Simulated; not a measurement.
# Charge state −1 of Ba_Al in AlN (P6_3mc), part 2 of 2

Aim: the structure, spin and electronic states of Ba_Al in AlN (P6_3mc) with charge −1. The model is a cell of 72 host atoms with 1 Al taken out and 1 Ba put in.

Plane-wave PAW DFT, r2SCAN; relaxation and single points of a defect supercell at fixed charge in a uniform background.

So far: Starting point; Relaxing the atoms, r2SCAN.

### Step 2. Relaxing the atoms, r2SCAN (continued)

Level of this step: plane-wave PAW DFT, r2SCAN; relaxation of all atoms of a defect supercell at fixed charge in a uniform background; PAW set soft_1.

Relaxation path:

| step | energy less that of the first step (eV) | largest force component (eV/Å) |
| --- | --- | --- |
| 1 | 0.0000 | 15.4219 |
| 2 | -9.7578 | 8.2698 |
| 3 | -14.4076 | 2.9005 |
| 4 | -15.6250 | 0.6789 |
| 5 | -15.7661 | 0.5710 |
| 6 | -15.7949 | 0.3520 |
| 7 | -15.7992 | 0.1604 |
| 8 | -15.8006 | 0.0155 |
| 9 | -15.8006 | 0.0154 |

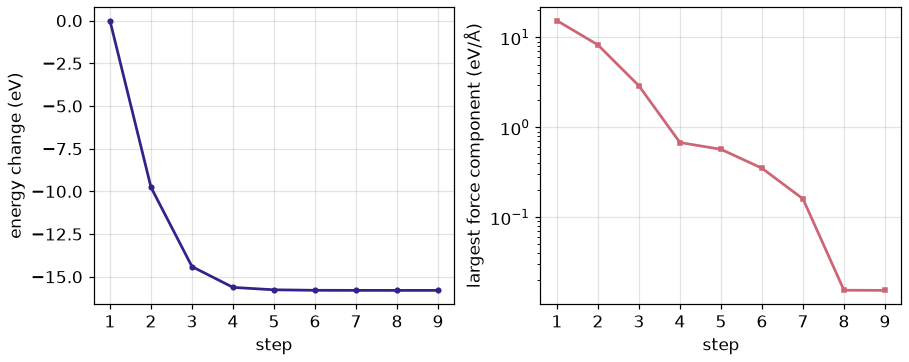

Energy and largest force along the relaxation.

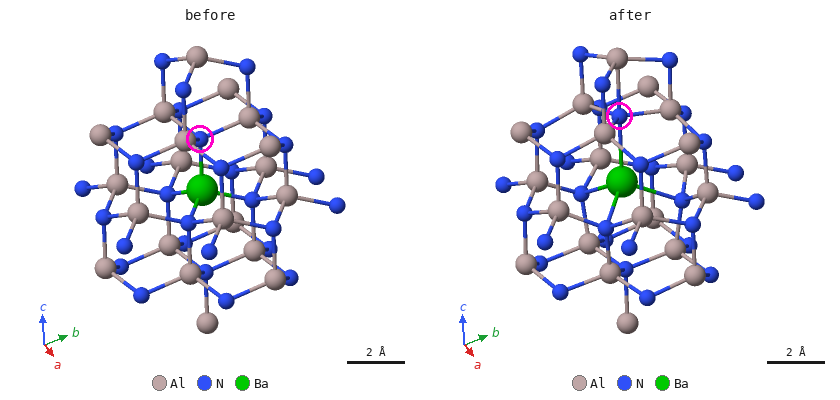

Before and after: the atoms that start within 5 Å of the centre. N40, which moves most, is ringed if it is among them.

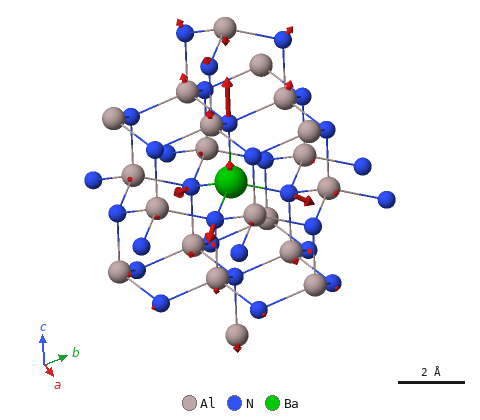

Displacements in the relaxation from the typed sites near the centre, exaggerated, the mean shift taken out; the longest in the cell stands for 0.74 Å.

The atoms that moved most (Å, from the sites as typed, ahead of the random displacement, the mean shift of all atoms taken out):

| atom | dx | dy | dz | length |
| --- | --- | --- | --- | --- |
| N40 | 0.001 | 0.000 | 0.743 | 0.743 |
| N35 | 0.313 | -0.181 | -0.207 | 0.417 |
| N43 | -0.006 | 0.355 | -0.204 | 0.409 |
| N11 | -0.310 | -0.171 | -0.204 | 0.409 |
| Al37 | 0.051 | -0.030 | 0.172 | 0.182 |
| Ba34 | 0.015 | -0.009 | 0.181 | 0.182 |
| Al13 | -0.053 | -0.028 | 0.171 | 0.181 |
| Al45 | -0.002 | 0.060 | 0.171 | 0.181 |

The largest force component ends at 0.0154 eV/Å, within the tolerance of 0.02 eV/Å. The energy fell by 15.80 eV, counted from the randomly displaced start.

Neighbours of Ba34 at the end:

| atom | distance (Å) |
| --- | --- |
| N35 | 2.350 |
| N11 | 2.366 |
| N43 | 2.367 |
| N40 | 2.462 |
| Al37 | 3.085 |
| Al45 | 3.101 |
| Al13 | 3.101 |
| Al26 | 3.136 |
| Al58 | 3.136 |
| Al2 | 3.145 |
| Al66 | 3.146 |
| Al10 | 3.161 |
| Al42 | 3.161 |

### Step 3. Single point

Defect states can disperse in a cell of this size, so the energy is taken again at a 2×2×2 shifted mesh, on the relaxed structure. This run also reports how far each state near the gap is spread.

The sampling is now a 2×2×2 shifted mesh.

Contents of qm1.point/input.yaml:

```yaml
crystal:
  checkpoint: "../qm1.relax.run"
  host: checkpoint
total_charge: -1
basis:
  ecutwfc: 500
  xc_grid: 2
hamiltonian:
  xc: r2scan
  pseudopotentials: { kind: paw, paw: { folder: soft_1 } }
kpoints:
  mp_grid: { grid: [2, 2, 2], shift: [0.5, 0.5, 0.5] }
scf:
  occupations: { method: fermi_dirac, width: 0.01 }
  max_iter: 100
output:
  forces: true
  eigenvalues: true
  charged_corrections:
    epsilon: [4.49, 4.49, 4.72]
    static_epsilon: [8.15, 8.15, 9.65]
    defect_position: [0.444444, 0.555556, 0.499602]
  eigenstates: { localisation: true }
  populations: true
  band_densities: [{ bands: [v1, v1] }, { bands: [c1, c1] }]
  write_density: true
  write_potential: true
  volumetric_format: npy
checkpoint:
  read: "../qm1.relax.run"
  write: "../qm1.point.run"
  compress: false
  write_wavefunctions: false
  write_every: 100000
```

On the command line:

```console
dft run input.yaml --threads 4 --pin off --max-ram 7536MiB --backend cpu --events-out ev --progress --plain --runs-dir out
```

Numbers of over 12 decimals in the logs are rounded to 6 here.

What it wrote:

```text
[...]
crystal.checkpoint: the structure is that of <dir>, a `relax` run, at its step 9: its result, under r2scan at a charge of -1 e; 72 atoms read, 0 with a starting moment; crystal.structure_sha256 for this input is
[...]
Crystal: 72 atoms, lattice volume = 748.907 Å³
Basis set: ecut = 500 eV, 18913 PW (Γ), exchange–correlation on 144×144×150 points (8 copies of the dense FFT grid, shifted against one another)
Bands: 220, of which v1, the nominal top of the filled ones, is band 148 counted from 1 (147 counted from 0)
Symmetry: 1 space group operations
[...]
k-points: 4 of 8 (time reversal used)
[...]
SCF iter   6: F=-38833.169873 eV  HF=-38833.169873 eV  |F-HF|=5.81e-9  |Δ(HF+E_count)|=   2.51e-7  Δρ=2.63e-6  dr2=3.83e-8  dr2_τ=4.21e-9  ethr=3.38e-11  ⟨swp⟩=11.5  Hψ=6397  notcnv=0
SCF 1 converged in 6 iterations: F = -38833.169873 eV  dr2 = 3.83e-8
[...]
SCF converged after 6 iterations
Free energy (F): -38833.169873 eV
[...]
Internal energy: -38833.169873 eV  (E = F + TS)
E sigma→0 (E₀):  -38833.169873 eV
Fermi energy:    10.612150 eV
[...]
--- Forces (eV/Å), atoms counted from 1 ---
  atom   1  Al     0.01841954    -0.01510831    -0.02468495
  atom   2  Al     0.00031493     0.02817121    -0.01133011
  [... 8 atoms left out ...]
  atom  11  N      0.06605997    -0.07170084     0.05563739
  [... 14 atoms left out ...]
  atom  26  Al    -0.02317322     0.02390831    -0.03460481
  [... 7 atoms left out ...]
  atom  34  Ba    -0.14201173     0.09092144    -0.14375266
  atom  35  N      0.09229634    -0.04863223     0.00431184
  atom  36  N     -0.06373801     0.03549435     0.03079147
  [... 3 atoms left out ...]
  atom  40  N     -0.04149507     0.02111091     0.08167736
  [... 2 atoms left out ...]
  atom  43  N      0.08909676    -0.03210470     0.05910919
  [... 14 atoms left out ...]
  atom  58  Al    -0.03587639     0.00922525    -0.03337140
  [... 7 atoms left out ...]
  atom  66  Al    -0.02532511    -0.01600324    -0.01311415
  [... 6 atoms left out ...]
  max |Σ_I F_I| component: 2.76e-2 eV/Å
[...]
F Makov-Payne    = n/a  (the rows are of the electrons' constant alone; dft place-levels tells what screens the charge)
[...]
--- Band table (eV) ---
[...]
[... further k-points left out ...]
--- Löwdin populations: 72 sites ---
  site symbol       q [e]
     0     Al      1.8681
     1     Al      1.9261
  [... 8 atoms left out ...]
    10      N      6.2163
  [... 14 atoms left out ...]
    25     Al      1.9265
  [... 7 atoms left out ...]
    33     Ba      7.8442
    34      N      6.2193
    35      N      6.0579
  [... 3 atoms left out ...]
    39      N      6.1692
  [... 2 atoms left out ...]
    42      N      6.2161
  [... 14 atoms left out ...]
    57     Al      1.9265
  [... 7 atoms left out ...]
    65     Al      1.9261
  [... 6 atoms left out ...]
  spilling = 0.009589 (of n_electrons = 296.000000)
--- Band densities, each state counted as filled ---
  window                                       electrons  max residual (eV)  cut levels
  bands: [v1, v1]                               2.000000             3.1e-9           0
  bands: [c1, c1]                               2.000000             9.3e-5           0
```

Elapsed: 90 s, on 4 threads of Arm Neoverse V1, shared host; peak memory 4 GiB.

Reading the cycles: dr2 is the Hartree energy of the density residual (eV), the measure of convergence; HF is the Harris–Foulkes estimate of the energy, which meets the free energy F at convergence.

Under r2SCAN at a 2×2×2 shifted mesh the largest force component on this structure is 0.14 eV/Å, so it isn't at rest in these settings.

States next to the filling edge at the first k-point, on the run's own zero (eigenstates.tsv). The participation number counts the atoms that a state is spread over, of 72; bands count from 0.

| spin | band | energy (eV) | occupation | participation | largest share on | share |
| --- | --- | --- | --- | --- | --- | --- |
| both | 142 | 7.023 | 2.00 | 32.5 | N43 | 0.08 |
| both | 143 | 7.122 | 2.00 | 23.7 | N36 | 0.13 |
| both | 144 | 7.714 | 2.00 | 6.8 | N40 | 0.35 |
| both | 145 | 7.872 | 2.00 | 7.9 | N11 | 0.22 |
| both | 146 | 8.340 | 2.00 | 6.6 | N35 | 0.30 |
| both | 147 | 8.453 | 2.00 | 7.8 | N43 | 0.22 |
| both | 148 | 12.950 | 0.00 | 29.1 | Ba34 | 0.12 |
| both | 149 | 13.207 | 0.00 | 46.6 | Ba34 | 0.08 |
| both | 150 | 13.275 | 0.00 | 47.9 | Ba34 | 0.07 |
| both | 151 | 13.382 | 0.00 | 60.8 | Al18 | 0.03 |
| both | 152 | 13.461 | 0.00 | 55.7 | Ba34 | 0.07 |

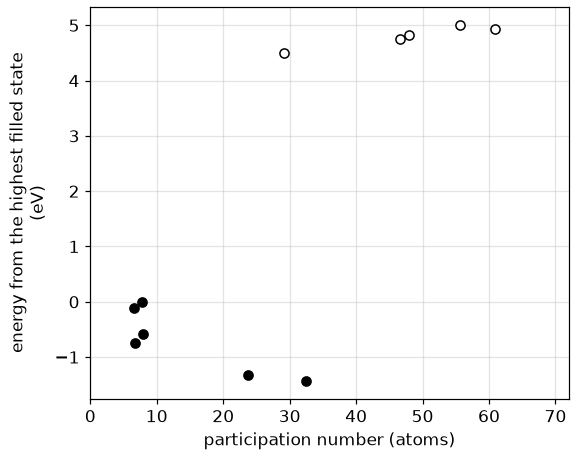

States next to the filling edge at the first k-point: energy against spread. Filled marks are occupied, open marks empty.

Under r2SCAN at the first k-point of a 2×2×2 shifted mesh, the highest filled state is spread over 8 of 72 atoms, and the lowest empty one, 4.50 eV above it, is spread over 29 of 72 atoms.

Löwdin populations of the atoms near the centre, and their excess over far atoms of the same element, which can also hold differences between inequivalent host sites (the log counts sites from 0):

| atom | distance from the centre (Å) | electrons | excess |
| --- | --- | --- | --- |
| Ba34 | 0.18 | 7.844 | - |
| N11 | 2.29 | 6.216 | 0.134 |
| N35 | 2.29 | 6.219 | 0.137 |
| N43 | 2.29 | 6.216 | 0.134 |
| N40 | 2.64 | 6.169 | 0.087 |
| N36 | 3.12 | 6.058 | -0.025 |
| Al2 | 3.14 | 1.926 | 0.059 |
| Al26 | 3.14 | 1.927 | 0.059 |

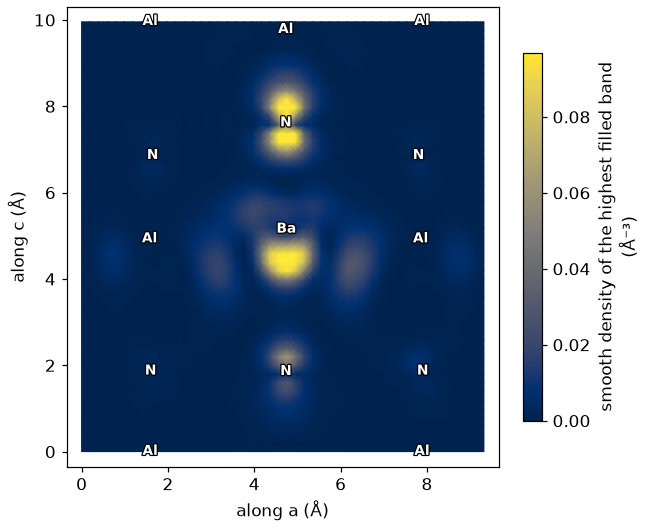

Smooth density of the highest filled band in the ac plane at fractional y = 0.556, through the centre, with atoms of Al and N and Ba within 0.45 Å of it.

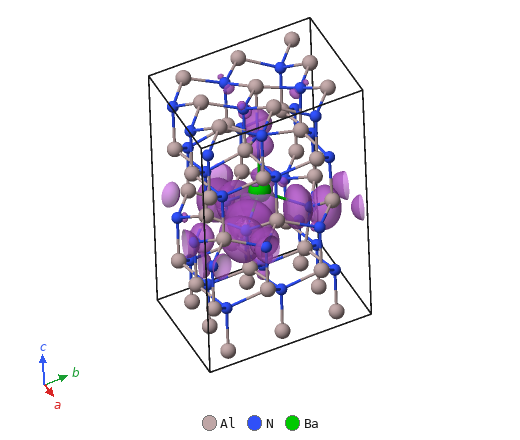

Surface of smooth density of the highest filled band = 0.015 Å⁻³, which holds about 70 % of the integral of its size.

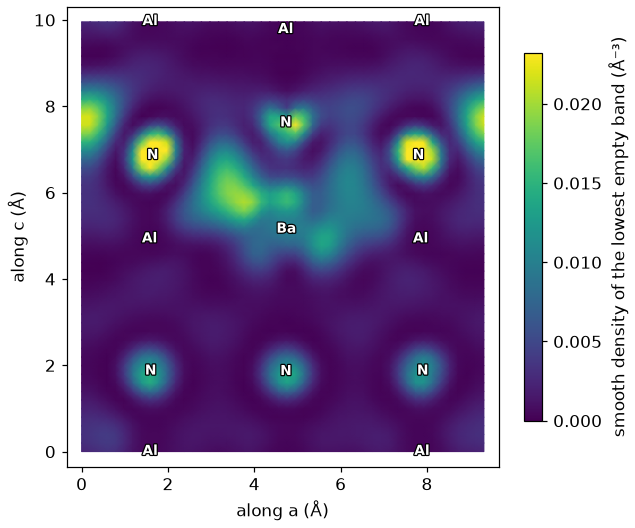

Smooth density of the lowest empty band in the ac plane at fractional y = 0.556, through the centre, with atoms of Al and N and Ba within 0.45 Å of it.

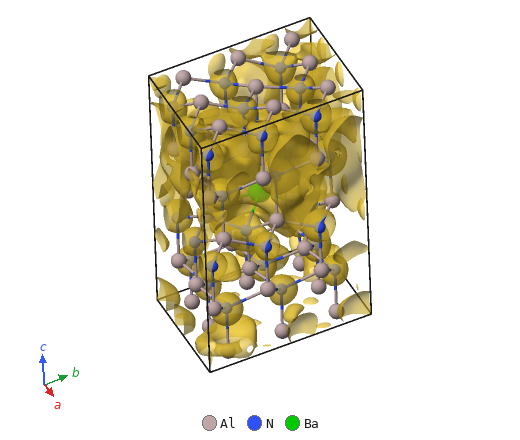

Surface of smooth density of the lowest empty band = 0.0026 Å⁻³, which holds about 70 % of the integral of its size.

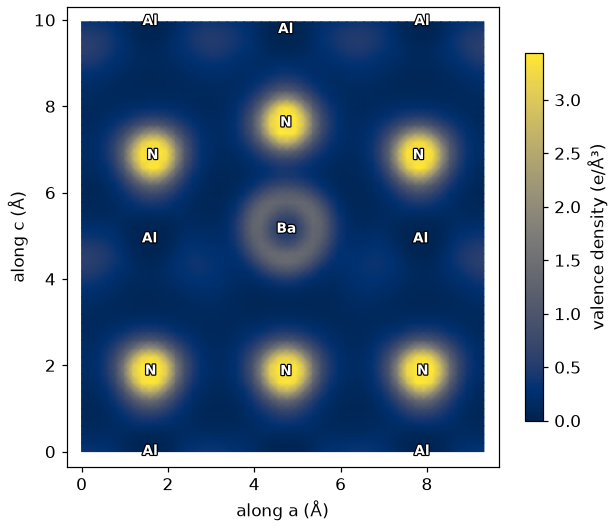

Valence density in the ac plane at fractional y = 0.556, through the centre, with atoms of Al and N and Ba within 0.45 Å of it. It is the smooth field of the valence electrons, not physical close to the nuclei.

From the caveats of place-levels on the r2SCAN run of this state at a 2×2×2 shifted mesh, each cut to its opening words:

- charge −1: it parts from the run at its places by a charge that spreads by about 1.4 Å along one vector (1.4 Å or more is wide), by its potential at epsilon [4.49, 4.49, [...]
- charge −1: the far atoms show a dipole or second moment of the defect's charge, for which the correction takes or leaves out 0.106 eV: further moments aren't read, and [...]
- charge −1: its displacements don't fall off away from the defect: farther atoms stand 0.038 Å off the host's places

### Step 4. What came out

| Item | Value |
| --- | --- |
| charge | −1 |
| total moment | none, the run has no spin polarisation |
| energy gained in the first finished relaxation of this state as set up | 15.80 eV, from the randomly displaced start |
| largest displacement from the ideal sites | 0.74 Å |
| neighbours of Ba34 | N 2.35, N 2.37, N 2.37, N 2.46, Al 3.09, Al 3.10, Al 3.10, Al 3.14, Al 3.14, Al 3.15, Al 3.15, Al 3.16 Å |
| move of Ba34 off its site | 0.18 Å |
| highest filled state at the first k-point | spread over 8 of 72 atoms |
| lowest empty state at the first k-point | 4.50 eV above it, spread over 29 of 72 atoms |

At charge −1 the cell relaxes by 15.80 eV from its start (a figure that depends in part on that start) in its first finished relaxation; after the last one (r2SCAN) atoms stand up to 0.74 Å from the ideal sites; at the first k-point the highest filled state is spread over 8 of 72 atoms and the lowest empty one lies 4.50 eV above it. place-levels (r2SCAN) holds charge −1 at 0 μB, and puts (0/−1) at 1.33 eV above the valence top, with a gap of 4.88 eV. The energy fell by 15.801 eV from the randomly displaced start; against the sites as typed, N40 ends farthest off, by 0.74 Å, once the mean shift is taken out. Against a neutral run at the same places, place-levels reads the difference in charge as wide (1.45 Å where it is widest against the cell, wide from 1.40 Å); the carrier so read can be that of either run. What this leaves open: r2SCAN makes the gap too small and tends to spread out bound carriers; spin–orbit coupling, which can matter with heavy atoms, is left out; force components of up to 0.14 eV/Å remain in a run at the final settings.

[Logs are printed without paths, hosts, clocks, repeated set-up lines and the standing remarks that a program may print on its own settings, such as how far it seeks lower states.]

[Hosts, paths, dates, database ids (printed as entryN), source tags and the programs' standing remarks are cut or masked in the printed files.]

[A defect's name tells the site on which it was built; relaxed atoms can leave that site.]

[For some hosts the program warned that the k-mesh of the response run may be too coarse for force constants and the static dielectric constant; such warnings are not shown here.]
